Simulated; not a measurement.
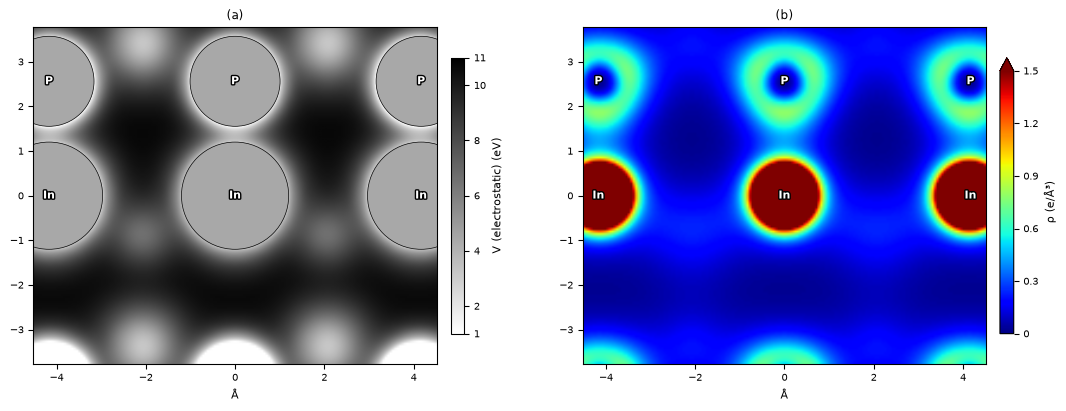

InP. (a) electrostatic potential energy of an electron; (b) valence electron density on the (010) plane of the conventional cell. Grey discs cover the atomic cores in the potential map.

Space group P6₃mc; a structure from a database of computed crystals, not necessarily the ambient phase.

Theory: Kohn-Sham DFT of a periodic cell, PBE, built-in PAW.

Core electrons are frozen (PAW), and the valence fields are smoothed inside the atomic spheres.

### What does the map show?

The plane passes through In and P nuclei.
In–P (2.56 Å): ρ is about 0.44 e/Å³ halfway.
Between the atoms the lowest density in this plane is 0.02 e/Å³.
Outside the cores the potential energy rises away from the atoms and is highest about 2.4 Å from the nearest atoms; its zero is arbitrary.

Time and hardware: a run of the PBE single point behind this (4 atoms in its input) needed 15 s of wall time on one thread of Intel Xeon at 2.3 GHz, with a peak memory of 0.36 GiB. The host was shared, so the time is rough. The program was a development build.
